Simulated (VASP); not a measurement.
# LaSi3Ru: the relaxed cell at several levels

Aim: relax LaSi3Ru at several levels and hold each cell against experiment. The levels: LDA, PBEsol, r2SCAN, r2SCAN + rVV10, optB88-vdW and optB86b-vdW. The start is a computed cell from the Materials Project.

Main program and level: VASP 6.6.1; LDA; plane waves and PAW (La, Si, Ru_pv), in the first sound run; inputs show where later runs differ.

Experimental background.

“Signatures of spin-glass behavior in the induced magnetic moment system PrRuSi3” (2014, arxiv:1407.5209) reports for LaRuSi3, BaNiSn3-type tetragonal, by powder X-ray diffraction, Rietveld (arc melted, annealed at 900 C): lattice constant a 4.263 ± 0.001 Å; lattice constant c 9.944 ± 0.001 Å.

Most raw output is cut from this account.

**1. The structure**

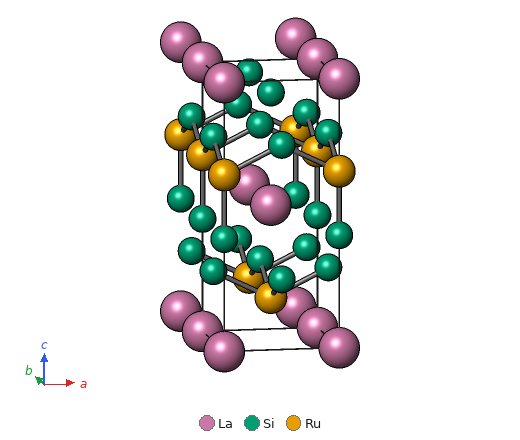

Start, viewed slightly off an axis; lanthanum pink, silicon teal, ruthenium orange. 1×2×1 cells are drawn. This picture shows the conventional cell, with its axes. Some periodic images of atoms are drawn too.

Coordinates:

```xyz
5
Lattice="-2.1327 2.1327 4.9822 2.1327 -2.1327 4.9822 2.1327 2.1327 -4.9822" Properties=species:S:1:pos:R:3 pbc="T T T"
La    0.0000    0.0000    9.9574
Si    0.0000    0.0000    4.1624
Si    2.1327    0.0000    2.5974
Si    0.0000    2.1327    2.5974
Ru    0.0000    0.0000    6.5332
```

**2. Relaxation with LDA**

The start need not lie at this functional's minimum. ISIF = 3 frees volume, shape and positions, and EDIFFG sets the threshold on forces and stress at which the search stops. LDA, the lowest rung, knows the local density alone.

Input file INCAR:

```
SYSTEM = LaSi3Ru
PREC = Accurate
ENCUT = 520
EDIFF = 1E-06
NELM = 100
ISMEAR = -1
SIGMA = 0.05
LREAL = .FALSE.
ALGO = Normal
GGA = CA
NBANDS = 24
LASPH = .TRUE.
LORBIT = 11
LWAVE = .FALSE.
LCHARG = .FALSE.
KPAR = 4
IBRION = 2
NSW = 60
ISIF = 3
EDIFFG = -0.01
```

Input file POSCAR:

```
LaSi3Ru
1.0
   -2.1327286600      2.1327286600      4.9822326100
    2.1327286600     -2.1327286600      4.9822326100
    2.1327286600      2.1327286600     -4.9822326100
La Si Ru
1 3 1
Direct
    0.9992937100      0.9992937100      0.0000000000
    0.4177275300      0.4177275300      0.0000000000
    0.2606647200      0.7606647200      0.5000000000
    0.7606647200      0.2606647200      0.5000000000
    0.6556503100      0.6556503100      0.0000000000
```

Input file KPOINTS:

```
Automatic mesh
0
Gamma
9 9 9
0 0 0
```

The projector-augmented-wave data sets are La, Si and Ru_pv (PBE family, release 64).

The run is started by

```bash
$ mpirun -np 4 vasp_std
```

Run time: 5.6 min. Hardware: 4 MPI ranks of Intel Xeon 6975P-C (Granite Rapids), shared host; peak memory 1.7 GiB.

This run has no spin polarisation. Its electron count is odd, so without a moment it is a metal by construction. The PAW data sets were made with PBE, though LDA sets exist; this is a small mismatch. The run keeps the 8 symmetry operations of its start, so it cannot find a distortion of lower symmetry.

Step by step:

```
step  energy less that of the first step (eV)  largest force (eV/Å)  pressure (GPa)  volume (Å³)
   1                                   0.0000                0.1908           -4.64        90.65
   2                                   0.0270                0.3227            6.62        83.93
   3                                  -0.0468                0.1187           -0.08        87.59
   4                                  -0.0468                0.1218            0.02        87.53
   5                                  -0.0474                0.0321            0.02        87.47
   6                                  -0.0475                0.0436            0.04        87.44
   7                                  -0.0475                0.0421            0.05        87.45
   8                                  -0.0476                0.0077           -0.09        87.50
   9                                  -0.0476                0.0091           -0.08        87.50
```

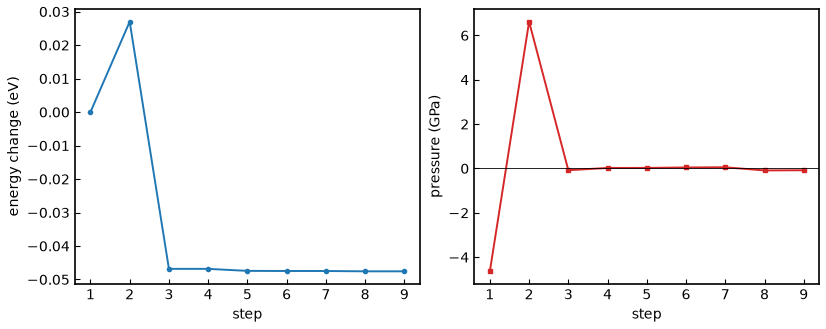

Energy and pressure along the relaxation.

```
conventional cell, symmetrised  before  after  change
                         a (Å)   4.265  4.213  -1.2 %
                         b (Å)   4.265  4.213  -1.2 %
                         c (Å)   9.964  9.859  -1.1 %
              volume (Å³/atom)   18.13  17.50  -3.5 %
```

Final coordinates:

```xyz
5
Lattice="-2.1065 2.1065 4.9295 2.1065 -2.1065 4.9295 2.1065 2.1065 -4.9295" Properties=species:S:1:pos:R:3 pbc="T T T"
La    0.0000    0.0000    9.8531
Si    0.0000    0.0000    4.1205
Si    2.1065    0.0000    2.5715
Si    0.0000    2.1065    2.5715
Ru    0.0000    0.0000    6.4577
```

Numbers from this step:

```
electrons                       : 37
bands                           : 24
irreducible k-points            : 75
symmetry operations             : 8
free energy (TOTEN)             : -37.91 eV
energy at zero smearing         : -37.90 eV
Fermi energy                    : 9.719 eV
pressure                        : -0.08140 GPa
metallic                        : yes
SCF cycles over all ionic steps : 65
```

It ends with a largest force of 0.009 eV/Å and a pressure of -0.08 GPa. The conventional cell has a = 4.213 and c = 9.859 Å.

**3. Relaxation with PBEsol**

This step: PBEsol; plane waves and PAW (La, Si, Ru_pv) (VASP 6.6.1).

PBEsol restores the gradient expansion of exchange and is tuned for the cells of solids.

Edit INCAR of step 2 so:

```diff
@@ -9,3 +9,3 @@
 ALGO = Normal
-GGA = CA
+GGA = PS
 NBANDS = 24
```

POSCAR is that of step 2.

KPOINTS is that of step 2.

The run is started by

```bash
$ mpirun -np 4 vasp_std
```

Elapsed: 5.5 min, on 4 MPI ranks; peak memory 2 GiB; 20 min of CPU time.

The PAW data sets were made with PBE, which is usual practice but a small mismatch for other functionals.

Relaxation path:

```
step  energy less that of the first step (eV)  largest force (eV/Å)  pressure (GPa)  volume (Å³)
   1                                   0.0000                0.0971           -2.90        90.65
   2                                   0.0076                0.2071            3.74        86.41
   3                                  -0.0185                0.1003           -0.03        88.68
   4                                  -0.0184                0.1019            0.05        88.64
   5                                  -0.0190                0.0297            0.04        88.58
   6                                  -0.0191                0.0362            0.05        88.54
   7                                  -0.0191                0.0358            0.05        88.55
   8                                  -0.0192                0.0010           -0.07        88.61
   9                                  -0.0192                0.0076           -0.05        88.60
```

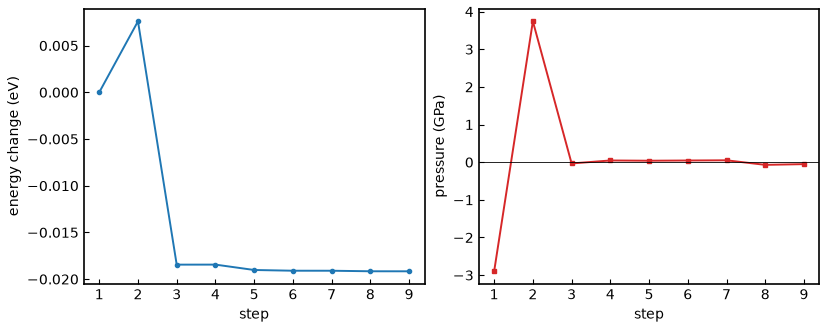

Energy and pressure along the relaxation.

```
conventional cell, symmetrised  before  after  change
                         a (Å)   4.265  4.229  -0.9 %
                         b (Å)   4.265  4.229  -0.9 %
                         c (Å)   9.964  9.909  -0.6 %
              volume (Å³/atom)   18.13  17.72  -2.3 %
```

The relaxed structure:

```xyz
5
Lattice="-2.1144 2.1144 4.9544 2.1144 -2.1144 4.9544 2.1144 2.1144 -4.9544" Properties=species:S:1:pos:R:3 pbc="T T T"
La    0.0000    0.0000    9.9032
Si    0.0000    0.0000    4.1387
Si    2.1144    0.0000    2.5858
Si    0.0000    2.1144    2.5858
Ru    0.0000    0.0000    6.4900
```

This step gave:

* free energy (TOTEN): -36.63 eV
* energy at zero smearing: -36.62 eV
* Fermi energy: 9.674 eV
* pressure: -0.05126 GPa
* SCF cycles over all ionic steps: 71

It ends at 17.72 Å³/atom, -2.3 % from the start, with -0.05 GPa left. The conventional cell has a = 4.229 and c = 9.909 Å.

**4. Relaxation with r2SCAN**

This step: r2SCAN; plane waves and PAW (La, Si, Ru_pv) (VASP 6.6.1).

r2SCAN adds the kinetic-energy density, costs more than a GGA and is run with LASPH.

Edit INCAR of step 3 so:

```diff
@@ -9,5 +9,5 @@
 ALGO = Normal
-GGA = PS
+METAGGA = R2SCAN
+LASPH = .TRUE.
 NBANDS = 24
-LASPH = .TRUE.
 LORBIT = 11
```

POSCAR is that of step 3.

KPOINTS is that of step 3.

The run is started by

```bash
$ mpirun -np 4 vasp_std
```

It took 17 min on 4 MPI ranks; peak memory 2.1 GiB.

Little changed from the start: no atom moved by 0.005 Å and no cell edge by 0.1 %.

It ends at 18.11 Å³/atom, -0.1 % from the start, with 0.02 GPa left. The conventional cell has a = 4.264 and c = 9.962 Å.

**5. Relaxation with r2SCAN + rVV10**

This step: r2SCAN with rVV10; plane waves and PAW (La, Si, Ru_pv) (VASP 6.6.1).

LUSE_VDW switches on a nonlocal correlation term for dispersion.

Edit INCAR of step 4 so:

```diff
@@ -10,2 +10,6 @@
 METAGGA = R2SCAN
+LUSE_VDW = .TRUE.
+IVDW_NL = 2
+BPARAM = 11.95
+CPARAM = 0.0093
 LASPH = .TRUE.
```

POSCAR is that of step 4.

KPOINTS is that of step 4.

The run is started by

```bash
$ mpirun -np 4 vasp_std
```

Elapsed: 31 min, on 4 MPI ranks; peak memory 3.5 GiB.

The run was stopped at its time limit, by a STOPCAR file.

By then 6 ionic steps had been finished.

More ranks or a longer limit would be the way on, or going on from the last geometry.

**6. Relaxation with optB88-vdW**

This step: optB88-vdW; plane waves and PAW (La, Si, Ru_pv) (VASP 6.6.1).

optB88-vdW pairs nonlocal correlation with a B88-type exchange refitted to the binding of molecular dimers.

Edit INCAR of step 5 so:

```diff
@@ -9,7 +9,7 @@
 ALGO = Normal
-METAGGA = R2SCAN
+GGA = BO
+AGGAC = 0
 LUSE_VDW = .TRUE.
-IVDW_NL = 2
-BPARAM = 11.95
-CPARAM = 0.0093
+PARAM1 = 0.1833333333
+PARAM2 = 0.22
 LASPH = .TRUE.
```

POSCAR is that of step 5.

KPOINTS is that of step 5.

The run is started by

```bash
$ mpirun -np 4 vasp_std
```

Run time: 18 min. Hardware: 4 MPI ranks; peak memory 4 GiB; 72 min of CPU time.

It ends at 18.45 Å³/atom, +1.7 % from the start, with -0.06 GPa left. The conventional cell has a = 4.299 and c = 9.983 Å.

**7. Relaxation with optB86b-vdW**

This step: optB86b-vdW; plane waves and PAW (La, Si, Ru_pv) (VASP 6.6.1).

optB86b-vdW pairs nonlocal correlation with a less repulsive exchange of B86b form.

Edit INCAR of step 6 so:

```diff
@@ -9,7 +9,7 @@
 ALGO = Normal
-GGA = BO
+GGA = MK
 AGGAC = 0
 LUSE_VDW = .TRUE.
-PARAM1 = 0.1833333333
-PARAM2 = 0.22
+PARAM1 = 0.1234
+PARAM2 = 1
 LASPH = .TRUE.
```

POSCAR is that of step 6.

KPOINTS is that of step 6.

The run is started by

```bash
$ mpirun -np 4 vasp_std
```

Elapsed: 16 min, on 4 MPI ranks; peak memory 4 GiB.

It ends at 18.09 Å³/atom, -0.2 % from the start, with -0.03 GPa left. The conventional cell has a = 4.265 and c = 9.945 Å.

**8. The cells as a table**

This step: relaxed cells at several levels; plane waves and PAW (VASP 6.6.1).

This step runs nothing: it gathers the runs above.

Lengths are those of the conventional cell; cost is the wall time of each run, as given at its step, times its ranks, without the set-up around it. Results by level, by row:

```
      level  volume (Å³/atom)  change from the start (%)  a (Å)  c (Å)  cost (core minutes)
        LDA              17.5                       -3.5  4.213  9.859                 22.4
     PBEsol             17.72                       -2.3  4.229  9.909                 21.9
     r2SCAN             18.11                       -0.1  4.264  9.962                 67.2
 optB88-vdW             18.45                        1.7  4.299  9.983                 73.2
optB86b-vdW             18.09                       -0.2  4.265  9.945                 65.9
```

**9. Summary of results**

```json
{
 "volume, LDA": "17.50 Å³/atom",
 "volume, PBEsol": "17.72 Å³/atom",
 "volume, r2SCAN": "18.11 Å³/atom",
 "volume, optB88-vdW": "18.45 Å³/atom",
 "volume, optB86b-vdW": "18.09 Å³/atom"
}
```

What this shows: For LaSi3Ru the levels give volumes between 17.50 Å³/atom (LDA) and 18.45 Å³/atom (optB88-vdW), a spread of 5.4 %, while the cost of the finished runs spans a factor of 3.3. Within 1 % of experiment on every length: PBEsol, r2SCAN, optB88-vdW and optB86b-vdW. The nearest, optB86b-vdW, took 3.0 times the core time of PBEsol and lowers the largest miss from 0.80 to 0.04 %. Thermal and zero-point expansion, often some tenths of a per cent in length, bear on this order: with the measured lengths lowered by an assumed 0.4 % the nearest becomes PBEsol. The costs hold the number of ionic steps as well as the price of the functional. Within 0.02 Å all end in space group I4mm; the runs can't lower the symmetry of the start. Not obtained: r2SCAN + rVV10, because the run hit its time limit. Each is a single relaxation on the plane waves of the start cell, so larger changes of volume carry a basis-set error that was not tested here.

Calculation against experiment:

| quantity | measured | LDA | PBEsol | r2SCAN | optB88-vdW | optB86b-vdW |
| --- | --- | --- | --- | --- | --- | --- |
| lattice constant a (Å) | 4.263 | 4.213 (-1.2 %) | 4.229 (-0.8 %) | 4.264 (+0.0 %) | 4.299 (+0.8 %) | 4.265 (+0.0 %) |
| lattice constant c (Å) | 9.944 | 9.859 (-0.9 %) | 9.909 (-0.4 %) | 9.962 (+0.2 %) | 9.983 (+0.4 %) | 9.945 (+0.0 %) |

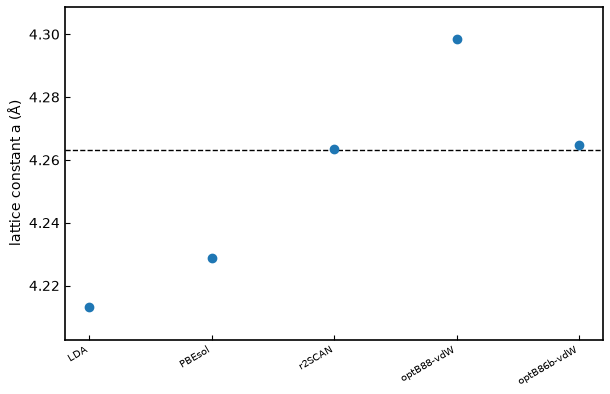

The lattice constant a by level; the dashed line is the measured value.

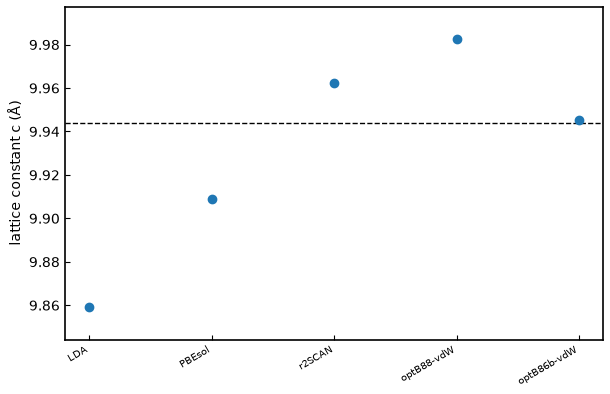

The lattice constant c by level; the dashed line is the measured value.

Measured values from arxiv:1407.5209 (2014).

**Verdict.** For the lattice constant a, of the levels listed nearest comes r2SCAN (+0.0 %, good agreement) and farthest LDA (-1.2 %, fair agreement). For the lattice constant c, of the levels listed nearest comes optB86b-vdW (+0.0 %, good agreement) and farthest LDA (-0.9 %, fair agreement). The grades are ours: good and fair within 0.7 and 1.5 % for the lattice constant a and 0.8 and 2 % for the lattice constant c. Zero-point motion and thermal expansion are not in the computed lattice constants.

[Lines on the potential files, build, host, timing and source positions are cut from VASP's logs without a mark.]

[Logs are printed without paths, hosts, clocks, repeated set-up lines and the standing remarks that a program may print on its own settings, such as how far it seeks lower states.]

[Hosts, paths, dates, database ids (printed as entryN), source tags and the programs' standing remarks are cut or masked in the printed files.]

[A measured line is paired with the nearest computed mode of its activity, which favours agreement.]

[In band tables of VASP the shares of atoms and orbitals are scaled to a sum of 1 inside the atoms' spheres.]
